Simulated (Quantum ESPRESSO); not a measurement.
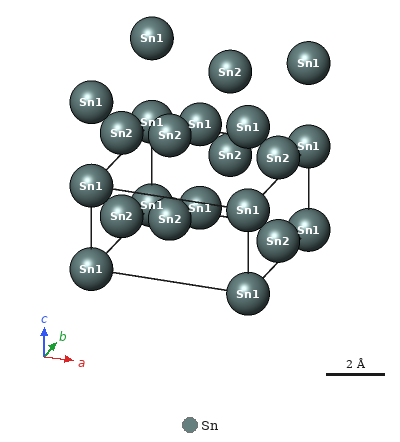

The structure as given in the input (spheres-only view of the cell 2 times as large as that of the calculation, set on its symmetry axes, repeated 1 × 1 × 2, seen at an oblique angle; atoms are numbered from 1 in the order of the input).

# Run report: Sn, relaxation of cell and atoms (part 1 of 3)

Sn (I4₁/amd, 2 atoms in the cell), computed with Kohn-Sham DFT of a periodic cell, rev-vdW-DF2, PseudoDojo 0.4.1 SR PBE standard, no spin polarisation (Quantum ESPRESSO 7.5).

The structure derives from a Materials Project entry.

## Input
```
&CONTROL
  calculation = 'vc-relax'
  prefix = 'pwscf'
  outdir = './tmp'
  pseudo_dir = './pseudo'
  tprnfor = .true.
  tstress = .true.
  disk_io = 'low'
  nstep = 40
  forc_conv_thr = 0.0004
  etot_conv_thr = 1d-05
/
&SYSTEM
  ibrav = 0
  A = 4.45495439
  nat = 2
  ntyp = 1
  ecutwfc = 72
  nbnd = 21
  input_dft = 'vdw-df2-b86r'
  occupations = 'smearing'
  smearing = 'fd'
  degauss = 0.00367493
/
&ELECTRONS
  conv_thr = 4d-10
  electron_maxstep = 120
  mixing_beta = 0.5
/
&IONS
  ion_dynamics = 'bfgs'
/
&CELL
  cell_dynamics = 'bfgs'
  press = 0
  press_conv_thr = 0.3
/
ATOMIC_SPECIES
Sn   118.7100 Sn.upf
CELL_PARAMETERS alat
  -0.6599709442    0.6599709442    0.3589940208
   0.6599709442   -0.6599709442    0.3589940208
   0.6599709442    0.6599709442   -0.3589940208
ATOMIC_POSITIONS alat
Sn     0.0000000000    0.0000000000    0.0000000000
Sn     0.0000000000    0.6599709442    0.1794970104
K_POINTS automatic
8 8 8 0 0 0
```

Machine: 1 thread of AMD EPYC (Zen 3), 16 GiB of memory available, shared host.

Run as:
```bash
OMP_NUM_THREADS=1 pw.x -in pw.in > pw.out
```

## What the program printed
```
This program is part of the open-source Quantum ESPRESSO suite
     for quantum simulation of materials; please cite
         "P. Giannozzi et al., J. Phys.:Condens. Matter 21 395502 (2009);
         "P. Giannozzi et al., J. Phys.:Condens. Matter 29 465901 (2017);
         "P. Giannozzi et al., J. Chem. Phys. 152 154105 (2020);
          URL
     in publications or presentations arising from this work. More details at

     IMPORTANT: XC functional enforced from input :
     Exchange-correlation= VDW-DF2-B86R
                           (   1   4  26   0   2   0   0)
     Any further DFT definition will be discarded
     Please, verify this is what you really want

     Message from routine setup:
     using ibrav=0 with symmetry is DISCOURAGED, use correct ibrav instead

     G-vector sticks info
     --------------------
     sticks:   dense  smooth     PW     G-vecs:    dense   smooth      PW
     Sum        1091    1091    365                30825    30825    5937

     Using Slab Decomposition

     bravais-lattice index     =            0
     lattice parameter (alat)  =       8.4186  a.u.
     unit-cell volume          =     373.1842 (a.u.)^3
     number of atoms/cell      =            2
     number of atomic types    =            1
     number of electrons       =        28.00
     number of Kohn-Sham states=           21
     kinetic-energy cutoff     =      72.0000  Ry
     charge density cutoff     =     288.0000  Ry
     scf convergence threshold =      4.0E-10
     mixing beta               =       0.5000
     number of iterations used =            8  plain     mixing
     energy convergence thresh.=      1.0E-05
     force convergence thresh. =      4.0E-04
     press convergence thresh. =      3.0E-01
     Exchange-correlation= VDW-DF2-B86R
                           (   1   4  26   0   2   0   0)
     nstep                     =           40

     celldm(1)=   8.418644  celldm(2)=   0.000000  celldm(3)=   0.000000
     celldm(4)=   0.000000  celldm(5)=   0.000000  celldm(6)=   0.000000

     crystal axes: (cart. coord. in units of alat)
               a(1) = (  -0.659971   0.659971   0.358994 )
               a(2) = (   0.659971  -0.659971   0.358994 )
               a(3) = (   0.659971   0.659971  -0.358994 )

     reciprocal axes: (cart. coord. in units 2 pi/alat)
               b(1) = (  0.000000  0.757609  1.392781 )
               b(2) = (  0.757609  0.000000  1.392781 )
               b(3) = (  0.757609  0.757609  0.000000 )

     PseudoPot. # 1 for Sn read from file:
     Sn.upf
     Pseudo is Norm-conserving + core correction, Zval = 14.0
     Generated using ONCVPSP code by D. R. Hamann
     Using radial grid of 1628 points,  6 beta functions with:
                l(1) =   0
                l(2) =   0
                l(3) =   1
                l(4) =   1
                l(5) =   2
                l(6) =   2

     atomic species   valence    mass     pseudopotential
     Sn               14.00   118.71000     Sn( 1.00)

     16 Sym. Ops., with inversion, found ( 8 have fractional translation)

   Cartesian axes

     site n.     atom                  positions (alat units)
         1        Sn     tau(   1) = (   0.0000000   0.0000000   0.0000000  )
         2        Sn     tau(   2) = (   0.0000000   0.6599709   0.1794970  )

     number of k points=    59  Fermi-Dirac smearing, width (Ry)=  0.0037
                       cart. coord. in units 2pi/alat
        k(    1) = (   0.0000000   0.0000000   0.0000000), wk =   0.0039062
        k(    2) = (   0.0947011   0.0947011   0.0000000), wk =   0.0156250
        k(    3) = (   0.1894023   0.1894023   0.0000000), wk =   0.0156250
        k(    4) = (   0.2841034   0.2841034   0.0000000), wk =   0.0156250
        k(    5) = (  -0.3788046  -0.3788046   0.0000000), wk =   0.0078125
        k(    6) = (   0.0947011   0.0000000   0.1740976), wk =   0.0312500
        k(    7) = (   0.1894023   0.0947011   0.1740976), wk =   0.0625000
        k(    8) = (   0.2841034   0.1894023   0.1740976), wk =   0.0625000
        k(    9) = (   0.3788046   0.2841034   0.1740976), wk =   0.0625000
        k(   10) = (   0.1894023   0.0000000   0.3481952), wk =   0.0312500
        k(   11) = (   0.2841034   0.0947011   0.3481952), wk =   0.0625000
        k(   12) = (   0.3788046   0.1894023   0.3481952), wk =   0.0625000
        k(   13) = (   0.4735057   0.2841034   0.3481952), wk =   0.0312500
        k(   14) = (   0.0947011  -0.0947011   0.3481952), wk =   0.0312500
        k(   15) = (   0.2841034   0.0000000   0.5222928), wk =   0.0312500
        k(   16) = (   0.3788046   0.0947011   0.5222928), wk =   0.0625000
        k(   17) = (   0.4735057   0.1894023   0.5222928), wk =   0.0625000
        k(   18) = (   0.0947011  -0.1894023   0.5222928), wk =   0.0625000
        k(   19) = (  -0.3788046  -0.0000000  -0.6963904), wk =   0.0156250
        k(   20) = (  -0.2841034   0.0947011  -0.6963904), wk =   0.0625000
        k(   21) = (  -0.1894023   0.1894023  -0.6963904), wk =   0.0312500
        k(   22) = (   0.1894023   0.1894023   0.3481952), wk =   0.0312500
        k(   23) = (   0.2841034   0.2841034   0.3481952), wk =   0.0312500
        k(   24) = (   0.3788046   0.3788046   0.3481952), wk =   0.0156250
        k(   25) = (   0.0000000   0.0000000   0.3481952), wk =   0.0078125
        k(   26) = (   0.2841034   0.1894023   0.5222928), wk =   0.0625000
        k(   27) = (   0.3788046   0.2841034   0.5222928), wk =   0.0625000
        k(   28) = (   0.0000000  -0.0947011   0.5222928), wk =   0.0312500
        k(   29) = (   0.3788046   0.1894023   0.6963904), wk =   0.0312500
        k(   30) = (   0.4735057   0.2841034   0.6963904), wk =   0.0312500
        k(   31) = (   0.0000000  -0.1894023   0.6963904), wk =   0.0312500
        k(   32) = (   0.0947011  -0.0947011   0.6963904), wk =   0.0312500
        k(   33) = (  -0.7576091  -0.2841034  -0.5222928), wk =   0.0312500
        k(   34) = (  -0.6629080  -0.1894023  -0.5222928), wk =   0.0625000
        k(   35) = (   0.0000000   0.3788046  -0.3481952), wk =   0.0312500
        k(   36) = (  -0.6629080  -0.2841034  -0.3481952), wk =   0.0625000
        k(   37) = (  -0.5682068  -0.1894023  -0.3481952), wk =   0.0312500
        k(   38) = (   0.0000000   0.2841034  -0.1740976), wk =   0.0312500
        k(   39) = (   0.0947011   0.3788046  -0.1740976), wk =   0.0625000
        k(   40) = (  -0.5682068  -0.2841034  -0.1740976), wk =   0.0625000
        k(   41) = (   0.0000000   0.1894023   0.0000000), wk =   0.0156250
        k(   42) = (   0.0947011   0.2841034   0.0000000), wk =   0.0312500
        k(   43) = (   0.1894023   0.3788046   0.0000000), wk =   0.0312500
        k(   44) = (  -0.4735057  -0.2841034   0.0000000), wk =   0.0156250
        k(   45) = (   0.3788046   0.3788046   0.6963904), wk =   0.0078125
        k(   46) = (   0.0000000   0.0000000   0.6963904), wk =   0.0078125
        k(   47) = (   0.0000000  -0.0947011   0.8704880), wk =   0.0312500
        k(   48) = (  -0.7576091  -0.1894023  -0.3481952), wk =   0.0312500
        k(   49) = (  -0.6629080  -0.0947011  -0.3481952), wk =   0.0312500
        k(   50) = (   0.0000000   0.4735057  -0.1740976), wk =   0.0312500
        k(   51) = (  -0.6629080  -0.1894023  -0.1740976), wk =   0.0625000
        k(   52) = (   0.0000000   0.3788046   0.0000000), wk =   0.0156250
        k(   53) = (   0.0947011   0.4735057   0.0000000), wk =   0.0312500
        k(   54) = (  -0.5682068  -0.1894023   0.0000000), wk =   0.0156250
        k(   55) = (   0.0000000   0.0000000   1.0445856), wk =   0.0078125
        k(   56) = (  -0.7576091  -0.0947011  -0.1740976), wk =   0.0312500
        k(   57) = (   0.0000000   0.5682068  -0.0000000), wk =   0.0156250
        k(   58) = (  -0.6629080  -0.0947011  -0.0000000), wk =   0.0156250
        k(   59) = (  -0.7576091  -0.7576091  -1.3927809), wk =   0.0039062

     Dense  grid:    30825 G-vectors     FFT dimensions: (  48,  48,  48)

     Initial potential from superposition of free atoms

     starting charge      27.9969, renormalised to      28.0000

     %%%%%%%%%%%%%%%%%%%%%%%%%%%%%%%%%%%%%%%%%%%%%%%%%%%%%%%%%%%%%%%%%%%%%%%%
     %                                                                      %
     % You are using vdW-DF, which was implemented by the Thonhauser group. %
     % Please cite the following two papers that made this development      %
     % possible and the two reviews that describe the various versions:     %
     %                                                                      %
     %   T. Thonhauser et al., PRL 115, 136402 (2015).                      %
     %   T. Thonhauser et al., PRB 76, 125112 (2007).                       %
     %   K. Berland et al., Rep. Prog. Phys. 78, 066501 (2015).             %
     %   D.C. Langreth et al., J. Phys.: Condens. Matter 21, 084203 (2009). %
     %                                                                      %
     % If you are calculating stress with vdW-DF, please also cite:         %
     %                                                                      %
     %   R. Sabatini et al., J. Phys.: Condens. Matter 24, 424209 (2012).   %
     %                                                                      %
     %%%%%%%%%%%%%%%%%%%%%%%%%%%%%%%%%%%%%%%%%%%%%%%%%%%%%%%%%%%%%%%%%%%%%%%%

     %%%%%%%%%%%%%%%%%%%%%%%%%%%%%%%%%%%%%%%%%%%%%%%%%%%%%%%%%%%%%%%%%%%%%%%%
     %                                                                      %
     %  vdW-DF NEWS:                                                        %
     %                                                                      %
     %  * vdW-DF3 is now available. DOI: 10.1021/acs.jctc.0c00471           %
     %    use with input_dft = 'vdW-DF3-opt1' or 'vdW-DF3-opt2'             %
     %                                                                      %
     %  * Unscreened and range-separated hybrid vdW-DF-cx functionals       %
     %    DOI: 10.1063/1.4986522 and 10.1088/1361-648X/ac2ad2               %
     %    use with input_dft = 'vdW-DF-cx0'    and 'vdW-DF-ahcx'            %
     %  * Unscreened and range-separated hybrid vdW-DF2-b86r functionals    %
     %    DOI: 10.1063/1.4986522 and DOI: 10.1103/PhysRevX.12.041003        %
     %    use with input_dft = 'vdW-DF2-br0' and 'vdW-DF2-ahbr'             %
     %                                                                      %
     %%%%%%%%%%%%%%%%%%%%%%%%%%%%%%%%%%%%%%%%%%%%%%%%%%%%%%%%%%%%%%%%%%%%%%%%

     Starting wfcs are   18 randomized atomic wfcs +    3 random wfcs

     Self-consistent Calculation

     iteration #  1     ecut=    72.00 Ry     beta= 0.50
     Davidson diagonalization with overlap
     ethr =  1.00E-02,  avg # of iterations =  4.8

     Threshold (ethr) on eigenvalues was too large:
     Diagonalizing with lowered threshold

     Davidson diagonalization with overlap
     ethr =  3.75E-05,  avg # of iterations =  5.5

     total energy              =    -315.13550426 Ry
     estimated scf accuracy    <       0.01105030 Ry

     iteration #  2     ecut=    72.00 Ry     beta= 0.50
     Davidson diagonalization with overlap
     ethr =  3.95E-05,  avg # of iterations =  2.0

     total energy              =    -315.13686989 Ry
     estimated scf accuracy    <       0.00105960 Ry

     iteration #  3     ecut=    72.00 Ry     beta= 0.50
     Davidson diagonalization with overlap
     ethr =  3.78E-06,  avg # of iterations =  2.2

     total energy              =    -315.13699714 Ry
     estimated scf accuracy    <       0.00014253 Ry

     iteration #  4     ecut=    72.00 Ry     beta= 0.50
     Davidson diagonalization with overlap
     ethr =  5.09E-07,  avg # of iterations =  1.6

     total energy              =    -315.13700341 Ry
     estimated scf accuracy    <       0.00000095 Ry

     iteration #  5     ecut=    72.00 Ry     beta= 0.50
     Davidson diagonalization with overlap
     ethr =  3.40E-09,  avg # of iterations =  3.0

     total energy              =    -315.13700375 Ry
     estimated scf accuracy    <       0.00000007 Ry

     iteration #  6     ecut=    72.00 Ry     beta= 0.50
     Davidson diagonalization with overlap
     ethr =  2.59E-10,  avg # of iterations =  2.1

     total energy              =    -315.13700376 Ry
     estimated scf accuracy    <       0.00000002 Ry

     iteration #  7     ecut=    72.00 Ry     beta= 0.50
     Davidson diagonalization with overlap
     ethr =  5.52E-11,  avg # of iterations =  2.0

     total energy              =    -315.13700376 Ry
     estimated scf accuracy    <          3.1E-09 Ry

     iteration #  8     ecut=    72.00 Ry     beta= 0.50
     Davidson diagonalization with overlap
     ethr =  1.12E-11,  avg # of iterations =  2.0

     End of self-consistent calculation

          k = 0.0000 0.0000 0.0000 (  3837 PWs)   bands (ev):

   -10.9800 -10.8914 -10.8597 -10.8384 -10.6991 -10.6991 -10.6889 -10.6889
   -10.6147 -10.5092  -0.3627   6.8214   8.7350   8.7350  13.8140  16.7325
    16.7325  17.3221  17.4022  20.4993  21.1867

          k = 0.0947 0.0947 0.0000 (  3839 PWs)   bands (ev):

   -10.9676 -10.8935 -10.8498 -10.8459 -10.7054 -10.6925 -10.6859 -10.6845
   -10.6218 -10.5214  -0.2250   5.9003   8.8986   9.4123  14.4423  15.6625
    16.0290  17.2430  17.4154  21.0184  21.3014

          k = 0.1894 0.1894 0.0000 (  3849 PWs)   bands (ev):

   -10.9322 -10.8975 -10.8636 -10.8209 -10.7258 -10.6812 -10.6784 -10.6717
   -10.6407 -10.5528   0.1879   4.4266   9.3838  10.3181  14.0812  14.6898
    16.1603  16.9243  17.0943  20.6146  20.7244

          k = 0.2841 0.2841 0.0000 (  3853 PWs)   bands (ev):

   -10.8987 -10.8812 -10.8793 -10.7798 -10.7641 -10.6947 -10.6656 -10.6554
   -10.6517 -10.5910   0.8740   3.0256  10.1752  11.1962  12.5681  13.3556
    16.6745  16.7635  18.5753  20.3387  20.4219

          k =-0.3788-0.3788 0.0000 (  3862 PWs)   bands (ev):

   -10.8936 -10.8936 -10.8188 -10.8188 -10.7341 -10.7341 -10.6586 -10.6586
   -10.6250 -10.6250   1.8262   1.8262  11.2480  11.2480  12.1865  12.1865
    16.6103  16.6103  20.2237  20.2238  21.4841

          k = 0.0947 0.0000 0.1741 (  3844 PWs)   bands (ev):

   -10.9704 -10.8627 -10.8494 -10.8062 -10.7179 -10.7123 -10.6936 -10.6925
   -10.6198 -10.5186  -0.0588   6.5348   8.7697   9.5901  14.3182  14.9324
    15.3800  16.1204  16.6426  19.5113  19.6673

          k = 0.1894 0.0947 0.1741 (  3848 PWs)   bands (ev):

   -10.9481 -10.8676 -10.8318 -10.8233 -10.7215 -10.7017 -10.6899 -10.6845
   -10.6333 -10.5395   0.2162   5.3572   8.8095  10.6539  13.9236  14.9951
    15.3239  15.4941  16.3729  19.7718  20.3161

          k = 0.2841 0.1894 0.1741 (  3855 PWs)   bands (ev):

   -10.9077 -10.8712 -10.8465 -10.7967 -10.7496 -10.6930 -10.6741 -10.6698
   -10.6558 -10.5734   0.7650   3.9449   9.3433  11.5931  12.6008  14.3860
    14.6810  15.6079  17.5288  20.7563  21.6423

          k = 0.3788 0.2841 0.1741 (  3851 PWs)   bands (ev):

   -10.8751 -10.8640 -10.8493 -10.7959 -10.7539 -10.7108 -10.6676 -10.6671
   -10.6422 -10.6096   1.5823   2.6541  10.1902  11.3092  12.5276  13.5589
    14.2341  15.2028  20.1054  21.9032  22.5358

          k = 0.1894 0.0000 0.3482 (  3861 PWs)   bands (ev):

   -10.9451 -10.8247 -10.8093 -10.7719 -10.7522 -10.7137 -10.7054 -10.6824
   -10.6340 -10.5403   0.8499   6.3336   8.9479  11.0907  11.6897  12.7682
    14.9084  15.1228  16.0952  17.9716  19.3296

          k = 0.2841 0.0947 0.3482 (  3856 PWs)   bands (ev):

   -10.9211 -10.8199 -10.8057 -10.7989 -10.7431 -10.7243 -10.6809 -10.6667
   -10.6511 -10.5650   1.2579   5.2613   8.8699  10.8236  12.1631  13.1294
    13.7150  15.7456  17.3259  18.8544  19.0356

          k = 0.3788 0.1894 0.3482 (  3845 PWs)   bands (ev):

   -10.8894 -10.8274 -10.8212 -10.7765 -10.7631 -10.7054 -10.6808 -10.6646
   -10.6505 -10.5956   1.9316   4.0011   9.2668  10.5005  11.9153  12.6023
    14.0985  15.8998  18.4532  19.8170  20.6581

          k = 0.4735 0.2841 0.3482 (  3846 PWs)   bands (ev):

   -10.8703 -10.8377 -10.8140 -10.7966 -10.7419 -10.7097 -10.6807 -10.6654
   -10.6459 -10.6111   2.8153   2.9012   9.5629  10.4433  11.4321  12.4145
    15.0131  15.0894  19.7890  20.3752  21.5206

          k = 0.0947-0.0947 0.3482 (  3859 PWs)   bands (ev):

   -10.9538 -10.8313 -10.8052 -10.7574 -10.7421 -10.7294 -10.7172 -10.6844
   -10.6281 -10.5311   0.7135   6.7156   9.6425  10.2030  12.1373  12.2829
    15.0151  15.4019  15.7028  18.1897  18.4556

          k = 0.2841 0.0000 0.5223 (  3853 PWs)   bands (ev):

   -10.9192 -10.8127 -10.8087 -10.7865 -10.7659 -10.7366 -10.6539 -10.6529
   -10.6125 -10.5637   2.3197   6.2527   8.6877   9.3109  10.2430  13.3634
    13.7253  14.5081  17.3395  18.1221  20.5422

          k = 0.3788 0.0947 0.5223 (  3852 PWs)   bands (ev):

   -10.9039 -10.8298 -10.8098 -10.7819 -10.7489 -10.7388 -10.6686 -10.6248
   -10.6239 -10.5808   2.8275   5.4535   7.9227   9.4742  10.4842  12.8507
    14.3818  15.1182  18.2787  19.5256  20.1302

          k = 0.4735 0.1894 0.5223 (  3851 PWs)   bands (ev):

   -10.8979 -10.8366 -10.8030 -10.7735 -10.7609 -10.7035 -10.6863 -10.6573
   -10.6077 -10.5837   3.5415   4.5273   7.4729   9.8616  10.7677  11.6949
    15.5564  15.9905  18.6762  18.8617  19.9289
```

Run time: the rev-vdW-DF2 cell relaxation behind this (2 atoms in its input) needed 8.9 min of wall time on one thread of AMD EPYC 7R13 (Zen 3). The machine was shared with other jobs.
